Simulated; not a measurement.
# How the atoms sit in Ba₂MnMoO₆

Ba₂MnMoO₆ in the cubic space group Fm3̄m; a = 8.160 Å. The picture shows the structure after relaxing cell and atoms with PBEsol+U.

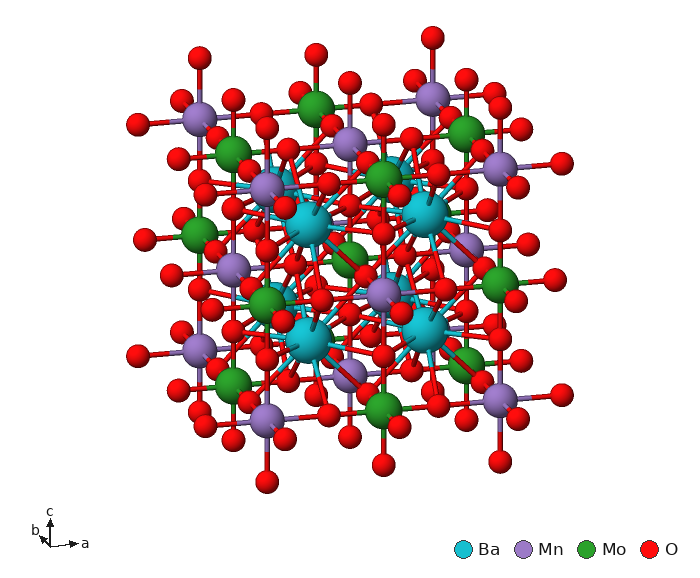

Atoms beyond the cell are drawn where they complete the neighbours of those inside.

Each Ba has twelve O neighbours, 2.89 Å away, at the corners of a cuboctahedron. Around each Mn lie six O, at the corners of a regular octahedron, 2.16 Å away. Each Mo has six O neighbours, 1.92 Å away, at the corners of a regular octahedron. The BaO₁₂ cuboctahedra share faces and corners with one another. No two MnO₆ octahedra have an atom in common. Each O is bound to four Ba, one Mn and one Mo. The bonds link all atoms into one three-dimensional net.

The conventional cell holds 4 formula units in 543.4 Å³, which makes a density of 6.38 g/cm³. The relaxed cell's volume is 0.3 % smaller than the measured one.

Run time: 34 s on 4 threads of Arm Neoverse V1, shared host (cell relaxation, PBEsol+U, spin-polarised, Ba2MnMoO6, 10 atoms, k-mesh 6×6×6, cutoff 420 eV).
